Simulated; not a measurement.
```xyz
12
Lattice="7.5236 0.0000 0.0000 0.0000 7.5236 0.0000 0.0000 0.0000 5.6728" Properties=species:S:1:pos:R:3 pbc="T T T"
Th    1.0751    4.8369    0.0000
Th    4.8369    1.0751    2.8364
Th    2.6867    1.0751    0.0000
Th    6.4485    4.8369    2.8364
Th    6.4485    2.6867    0.0000
Th    2.6867    6.4485    2.8364
Th    1.0751    2.6867    2.8364
Th    4.8369    6.4485    0.0000
Au    0.0000    0.0000    1.4182
Au    3.7618    3.7618    4.2546
Au    0.0000    0.0000    4.2546
Au    3.7618    3.7618    1.4182
```

Space group I4/mcm; changed on purpose from its base cell (shift of Th1 along [1 1 0], its symmetry partners moved alike: -0.150 A in the relaxed cell; c/a of the conventional cell at fixed volume 0.7540); not relaxed (largest force 1.4 eV/Å).

Level of theory: DFT PBEsol, scalar-relativistic, plane waves, PAW.

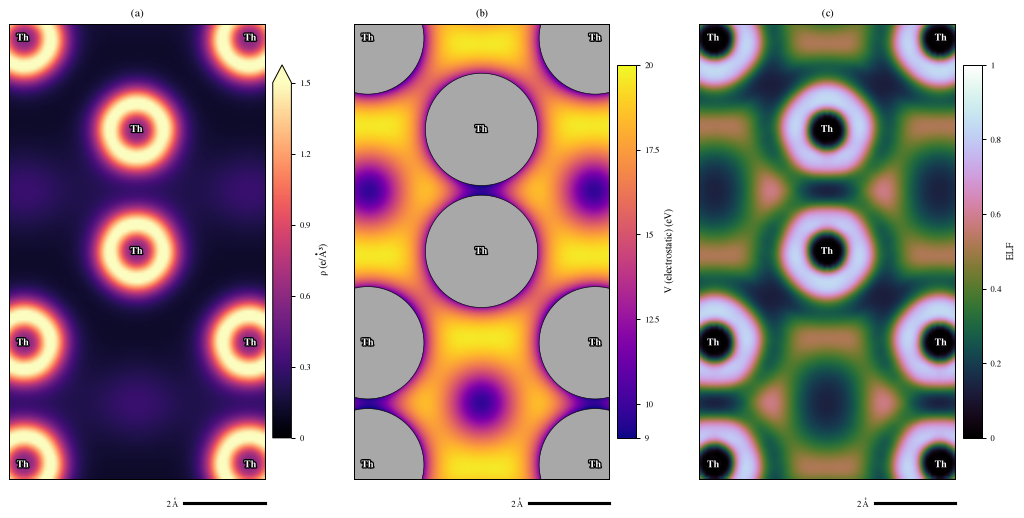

Th2Au. (a) valence charge density (pseudo); (b) electrostatic potential energy of an electron; (c) electron localisation function on the (110) plane of the conventional cell. Grey discs cover the atomic cores in the potential map.

The density is the valence pseudo-density of a PAW calculation; it isn't the true density close to the nuclei.

### What do the fields say about this system?

- Atoms in the plane: Th.
- Th–Th (3.04 Å): ρ at the midpoint is about 0.3 e/Å³; the ELF is about 0.15 at the midpoint; no localised pair shows between them.
- Between the atoms the lowest density in this plane is 0.12 e/Å³.
- The features right at Th lie inside the PAW spheres, where the map follows smoothed inner orbitals and isn't to be read closely.
- Outside the cores the potential energy rises away from the atoms and is highest about 2.2 Å from the nearest atoms; its zero is arbitrary.

Cost: the PBEsol single point behind this (6 atoms in its input) took 18 s of wall time on 4 threads of Arm Neoverse V1, with a peak memory of 0.98 GiB. Launch command: `dft run input.yaml --threads 4 --pin off --max-ram 10240MiB --backend cpu --events-out ev --progress --plain --runs-dir out`. The host was shared, and the program was a development build.
